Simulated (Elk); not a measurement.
# KZnF3 (Pm-3m): optical spectra by all-electron TDDFT kernels and BSE, part 2 of 2

Aim: the absorption spectrum of KZnF3 (Pm-3m) from independent particles, RPA, two TDDFT kernels and the Bethe-Salpeter equation.

Elk 11.2.3 (patched build); PBE with a scissors shift, linear response and BSE, all-electron APW+lo. Known limits of the many-body steps: not at the basis limit; coarse k mesh; bindings not settled in the k mesh.

So far. Step 7 (Bootstrap kernel): ε(0) = 2.59, tallest peak 5.88 at 9.91 eV. Step 8 (Adiabatic LDA kernel): ε(0) = 2.09, tallest peak 2.18 at 16.62 eV.

## Step 10: BSE

Level of this step: Bethe-Salpeter equation on PBE with a scissors shift, all-electron APW+lo (Elk).

Light makes an electron and a hole together. The Bethe-Salpeter equation adds their screened attraction and their exchange, in a window of bands around the gap.

The input, elk.in:

```
tasks
  185
  186
  187

xctype
  20

rgkmax
  8.5

gmaxvr
  18.0

lmaxapw
  10

lmaxo
  8

nxlo
  2

lorbcnd
  .true.

autolinengy
  .true.

tshift
  .false.

ngridk
  4 4 4

vkloff
  0.05 0.15 0.25

nempty
  10

swidth
  0.00551

scissor
  0.13005

gmaxrf
  2.5

wplot
  364 100 0
  0.0 0.6695

optcomp
  1 1
  2 2
  3 3

nvbse
  4

ncbse
  4

sppath
  './'

avec
  7.6533908047 0.0000000000 0.0000000000
  0.0000000000 7.6533908047 0.0000000000
  0.0000000000 0.0000000000 7.6533908047

atoms
  3
  'K.in'
  1
  0.0000000000 0.0000000000 0.0000000000
  'Zn.in'
  1
  0.5000000000 0.5000000000 0.5000000000
  'F.in'
  3
  0.5000000000 0.5000000000 0.0000000000
  0.0000000000 0.5000000000 0.5000000000
  0.5000000000 0.0000000000 0.5000000000
```

Launch:

```bash
> OMP_NUM_THREADS=4 elk > log
```

Numbers of over 12 decimals in the logs are rounded to 6 here.

Log:

```text
┌─────────────────────────────────┐
│ Elk code version 11.2.3 started │
└─────────────────────────────────┘

Info(readinput): the functional depends on the density's gradient
 muffin-tin radial points multiplied by    2.00000
 (not where nrmtscf is given)

┌────────────────────┐
│ Current task : 185 │
└────────────────────┘
Info(checkmt): changed muffin-tin radius of species 2 (Zn) from   2.4000 to   2.0600
Info(checkmt): changed muffin-tin radius of species 3 (F) from   2.0000 to   1.7167

Info(writehmlbse): setting up BSE Hamiltonian matrix
Info(hmlxbse): 1 of 64 k-points
Info(hmlxbse): 2 of 64 k-points
[... further progress lines ...]

Info(writehmlbse): BSE Hamiltonian matrix written to HMLBSE.OUT

┌────────────────────┐
│ Current task : 186 │
└────────────────────┘
Info(writeevbse): diagonalising the BSE Hamiltonian matrix

Info(writeevbse):
 BSE eigenvectors and eigenvalues written to EVBSE.OUT
 BSE eigenvalues written to EIGVAL_BSE.OUT

┌────────────────────┐
│ Current task : 187 │
└────────────────────┘

Info(dielectric_bse):
 dielectric tensor written to EPSILON_BSE_ij.OUT
 for components
  i = 1, j = 1
  i = 2, j = 2
  i = 3, j = 3

┌──────────────────┐
│ Elk code stopped │
└──────────────────┘
```

Wall time 3.5 min (4 threads of Arm Neoverse V1, shared host); peak memory 0.34 GiB; 16 min of CPU time.

ε(0) = 1.39, tallest peak 3.29 at 8.06 eV; lowest state 8.037 eV.

The ε₂, BSE has structure finer than the step of the table below, so its rows give means over 2 eV, whole bins alone (the curve runs from 0 to 18.2 eV). Peaks (eV: height): 8.1: 3.29, 8.7: 2.26, 12.1: 0.995.

Broadening 0.15 eV; scissors 3.54 eV from TB09; shifted mesh; transition window only; mean of xx, yy and zz. Limits: finite bands, cutoff and mesh; coarse k mesh; exciton not shown settled in the k mesh. ε₂, BSE against photon energy; means over each step:

| photon energy (eV) | ε₂, BSE |
| --- | --- |
| 2 | 0.00317 |
| 4 | 0.00930 |
| 6 | 0.0381 |
| 8 | 1.27 |
| 10 | 0.758 |
| 12 | 0.560 |
| 14 | 0.216 |
| 16 | 0.0196 |

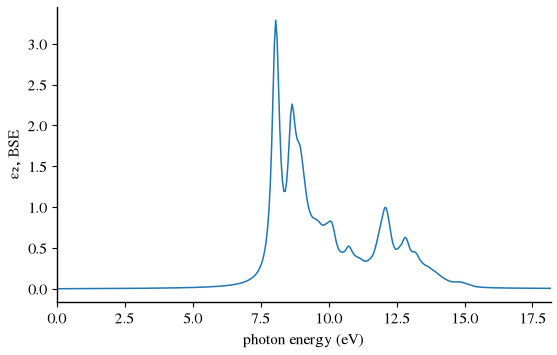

ε₂, BSE, plotted against photon energy.

## Step 11: BSE, triplet (no exchange term)

Changes to elk.in since step 10:

```diff
@@ -65,2 +65,5 @@
 
+hxbse
+  .false.
+
 sppath
```

Launch:

```bash
> OMP_NUM_THREADS=4 elk > log
```

Log:

```text
┌─────────────────────────────────┐
│ Elk code version 11.2.3 started │
└─────────────────────────────────┘

Info(readinput): the functional depends on the density's gradient
 muffin-tin radial points multiplied by    2.00000
 (not where nrmtscf is given)

┌────────────────────┐
│ Current task : 185 │
└────────────────────┘
Info(checkmt): changed muffin-tin radius of species 2 (Zn) from   2.4000 to   2.0600
Info(checkmt): changed muffin-tin radius of species 3 (F) from   2.0000 to   1.7167

Info(writehmlbse): setting up BSE Hamiltonian matrix
Info(hmldbse): 1 of 64 k-points
Info(hmldbse): 3 of 64 k-points
[... further progress lines ...]

Info(writehmlbse): BSE Hamiltonian matrix written to HMLBSE.OUT

┌────────────────────┐
│ Current task : 186 │
└────────────────────┘
Info(writeevbse): diagonalising the BSE Hamiltonian matrix

Info(writeevbse):
 BSE eigenvectors and eigenvalues written to EVBSE.OUT
 BSE eigenvalues written to EIGVAL_BSE.OUT

┌────────────────────┐
│ Current task : 187 │
└────────────────────┘

Info(dielectric_bse):
 dielectric tensor written to EPSILON_BSE_ij.OUT
 for components
  i = 1, j = 1
  i = 2, j = 2
  i = 3, j = 3

┌──────────────────┐
│ Elk code stopped │
└──────────────────┘
```

Wall time 2.6 min (4 threads); peak memory 0.32 GiB.

The lowest triplet lies at 7.964 eV; without spin-orbit coupling triplets are dark, so no spectrum is read.

## Step 12: BSE, no direct term

Changes to elk.in since step 11:

```diff
@@ -65,3 +65,3 @@
 
-hxbse
+hdbse
   .false.
```

Launch:

```bash
> OMP_NUM_THREADS=4 elk > log
```

Log:

```text
┌─────────────────────────────────┐
│ Elk code version 11.2.3 started │
└─────────────────────────────────┘

Info(readinput): the functional depends on the density's gradient
 muffin-tin radial points multiplied by    2.00000
 (not where nrmtscf is given)

┌────────────────────┐
│ Current task : 185 │
└────────────────────┘
Info(checkmt): changed muffin-tin radius of species 2 (Zn) from   2.4000 to   2.0600
Info(checkmt): changed muffin-tin radius of species 3 (F) from   2.0000 to   1.7167

Info(writehmlbse): setting up BSE Hamiltonian matrix
Info(hmlxbse): 1 of 64 k-points
Info(hmlxbse): 2 of 64 k-points
[... further progress lines ...]

Info(writehmlbse): BSE Hamiltonian matrix written to HMLBSE.OUT

┌────────────────────┐
│ Current task : 186 │
└────────────────────┘
Info(writeevbse): diagonalising the BSE Hamiltonian matrix

Info(writeevbse):
 BSE eigenvectors and eigenvalues written to EVBSE.OUT
 BSE eigenvalues written to EIGVAL_BSE.OUT

┌────────────────────┐
│ Current task : 187 │
└────────────────────┘

Info(dielectric_bse):
 dielectric tensor written to EPSILON_BSE_ij.OUT
 for components
  i = 1, j = 1
  i = 2, j = 2
  i = 3, j = 3

┌──────────────────┐
│ Elk code stopped │
└──────────────────┘
```

Elapsed: 58 s, on 4 threads; peak memory 0.34 GiB; 5.3 min of CPU time.

ε(0) = 1.30, tallest peak 1.40 at 11.41 eV; lowest state 9.305 eV.

## Step 13: BSE, fewer transitions

Changes to elk.in since step 12:

```diff
@@ -60,9 +60,6 @@
 nvbse
-  4
+  3
 
 ncbse
-  4
-
-hdbse
-  .false.
+  3
```

Launch:

```bash
> OMP_NUM_THREADS=4 elk > log
```

Log:

```text
┌─────────────────────────────────┐
│ Elk code version 11.2.3 started │
└─────────────────────────────────┘

Info(readinput): the functional depends on the density's gradient
 muffin-tin radial points multiplied by    2.00000
 (not where nrmtscf is given)

┌────────────────────┐
│ Current task : 185 │
└────────────────────┘
Info(checkmt): changed muffin-tin radius of species 2 (Zn) from   2.4000 to   2.0600
Info(checkmt): changed muffin-tin radius of species 3 (F) from   2.0000 to   1.7167

Info(writehmlbse): setting up BSE Hamiltonian matrix
Info(hmlxbse): 1 of 64 k-points
Info(hmlxbse): 2 of 64 k-points
[... further progress lines ...]

Info(writehmlbse): BSE Hamiltonian matrix written to HMLBSE.OUT

┌────────────────────┐
│ Current task : 186 │
└────────────────────┘
Info(writeevbse): diagonalising the BSE Hamiltonian matrix

Info(writeevbse):
 BSE eigenvectors and eigenvalues written to EVBSE.OUT
 BSE eigenvalues written to EIGVAL_BSE.OUT

┌────────────────────┐
│ Current task : 187 │
└────────────────────┘

Info(dielectric_bse):
 dielectric tensor written to EPSILON_BSE_ij.OUT
 for components
  i = 1, j = 1
  i = 2, j = 2
  i = 3, j = 3

┌──────────────────┐
│ Elk code stopped │
└──────────────────┘
```

Elapsed: 2.8 min, on 4 threads; peak memory 0.32 GiB.

ε(0) = 1.33, tallest peak 2.76 at 8.11 eV; lowest state 8.075 eV.

## Step 14: BSE, beyond Tamm-Dancoff

Changes to elk.in since step 13:

```diff
@@ -60,6 +60,9 @@
 nvbse
-  3
+  4
 
 ncbse
-  3
+  4
+
+bsefull
+  .true.
```

Launch:

```bash
> OMP_NUM_THREADS=4 elk > log
```

Log:

```text
┌─────────────────────────────────┐
│ Elk code version 11.2.3 started │
└─────────────────────────────────┘

Info(readinput): the functional depends on the density's gradient
 muffin-tin radial points multiplied by    2.00000
 (not where nrmtscf is given)

┌────────────────────┐
│ Current task : 185 │
└────────────────────┘
Info(checkmt): changed muffin-tin radius of species 2 (Zn) from   2.4000 to   2.0600
Info(checkmt): changed muffin-tin radius of species 3 (F) from   2.0000 to   1.7167

Info(writehmlbse): setting up BSE Hamiltonian matrix
Info(hmlxbse): 1 of 64 k-points
Info(hmlxbse): 2 of 64 k-points
[... further progress lines ...]

Info(writehmlbse): BSE Hamiltonian matrix written to HMLBSE.OUT

┌────────────────────┐
│ Current task : 186 │
└────────────────────┘
Info(writeevbse): diagonalising the BSE Hamiltonian matrix

Info(writeevbse):
 BSE eigenvectors and eigenvalues written to EVBSE.OUT
 BSE eigenvalues written to EIGVAL_BSE.OUT

┌────────────────────┐
│ Current task : 187 │
└────────────────────┘

Info(dielectric_bse):
 dielectric tensor written to EPSILON_BSE_ij.OUT
 for components
  i = 1, j = 1
  i = 2, j = 2
  i = 3, j = 3

┌──────────────────┐
│ Elk code stopped │
└──────────────────┘
```

Elapsed: 5.9 min, on 4 threads; peak memory 0.39 GiB.

ε(0) = 1.39, tallest peak 3.29 at 8.06 eV; lowest state 8.036 eV.

## Step 15: BSE, no conduction bands

Changes to elk.in since step 14:

```diff
@@ -63,6 +63,3 @@
 ncbse
-  4
-
-bsefull
-  .true.
+  0
```

Launch:

```bash
> OMP_NUM_THREADS=4 elk > log
```

Log:

```text
┌─────────────────────────────────┐
│ Elk code version 11.2.3 started │
└─────────────────────────────────┘

Info(readinput): the functional depends on the density's gradient
 muffin-tin radial points multiplied by    2.00000
 (not where nrmtscf is given)

┌────────────────────┐
│ Current task : 185 │
└────────────────────┘
Info(checkmt): changed muffin-tin radius of species 2 (Zn) from   2.4000 to   2.0600
Info(checkmt): changed muffin-tin radius of species 3 (F) from   2.0000 to   1.7167

Error(genidxbse): invalid number of valence or conduction transition states : 4 0
```

Run time: 0.74 s. Hardware: 4 threads; peak memory 0.14 GiB.

The run stopped with an error after 0.74 s.

The program's words: Error(genidxbse): invalid number of valence or conduction transition states : 4 0

The fault put into this input: no conduction bands.

## Step 16: The spectra together

All on the shifted 4×4×4 mesh, broadened by 0.15 eV. Times are wall times on 4 threads of Arm Neoverse V1, shared host, good to a factor of about two. BSE times leave out the screening step.

| level | ε(0) | tallest peak (eV) | height | lowest state (eV) | binding (eV) | time |
| --- | --- | --- | --- | --- | --- | --- |
| independent particles | 2.11 | 16.62 | 2.19 | - | - | 6.6 s |
| RPA with local fields | 2.04 | 16.62 | 2.05 | - | - | 54 s |
| bootstrap kernel | 2.59 | 9.91 | 5.88 | - | - | 54 s |
| adiabatic LDA kernel | 2.09 | 16.62 | 2.18 | - | - | 58 s |
| BSE | 1.39 | 8.06 | 3.29 | 8.037 | 1.262 | 3.5 min |
| BSE, triplet (no exchange term) | - | - | - | 7.964 | 1.336 | 2.6 min |
| BSE, no direct term | 1.30 | 11.41 | 1.40 | 9.305 | -0.006 | 58 s |
| BSE, fewer transitions | 1.33 | 8.11 | 2.76 | 8.075 | 1.224 | 2.8 min |
| BSE, beyond Tamm-Dancoff | 1.39 | 8.06 | 3.29 | 8.036 | 1.263 | 5.9 min |

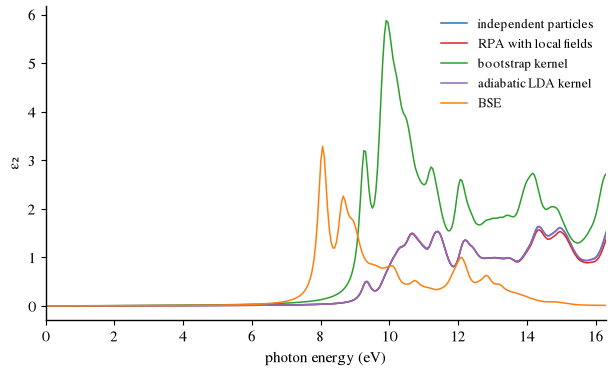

ε₂ at each level.

## Step 17: Results

| Quantity | Value |
| --- | --- |
| PBE gap | 3.87 eV |
| TB09 gap | 7.12 eV (loop not fully converged; the shift rests on it) |
| lowest exciton, BSE | 8.04 eV (not settled in the k mesh) |
| kernel nearest to BSE | bootstrap kernel |

In words: Judged by the weight under ε₂ up to 1 eV above the direct gap, bootstrap kernel comes nearest to BSE (134 % of it); the others hold 22 % (RPA with local fields), 22 % (adiabatic LDA kernel) and 22 % (independent particles). BSE puts the lowest exciton at 8.04 eV, 1.26 eV under the least direct gap on this mesh; one mesh cell's Coulomb term is 1.23 eV, so the binding is not shown settled. Local fields lower ε(0) from 2.11 to 2.04. BSE gives 1.39 from its narrow window of bands, against 1.30 without the direct term. No kernel puts its tallest peak under the direct gap; smaller peaks under it are not judged by this test. The variant «triplet (no exchange term)» moves the lowest state by −0.073 eV. The variant «no direct term» moves the lowest state by +1.268 eV. The variant «fewer transitions» moves the lowest state by +0.038 eV. The variant «beyond Tamm-Dancoff» moves the lowest state by under 1 meV. The mesh is coarse, so peak shapes are jagged and only trends between levels carry over. The shifted mesh breaks the symmetry, so axes that should agree can differ.

[Paths, hosts, dates, memory and timing lines, banners, echoed tables and standing remarks are left out of the program output.]

[Logs are printed without paths, hosts, clocks, repeated set-up lines and the standing remarks that a program may print on its own settings, such as how far it seeks lower states.]

[Runs of the session that timed out or met a known fault of the program may be left out.]

[Hosts, paths, dates, database ids (printed as entryN), source tags and the programs' standing remarks are cut or masked in the printed files.]
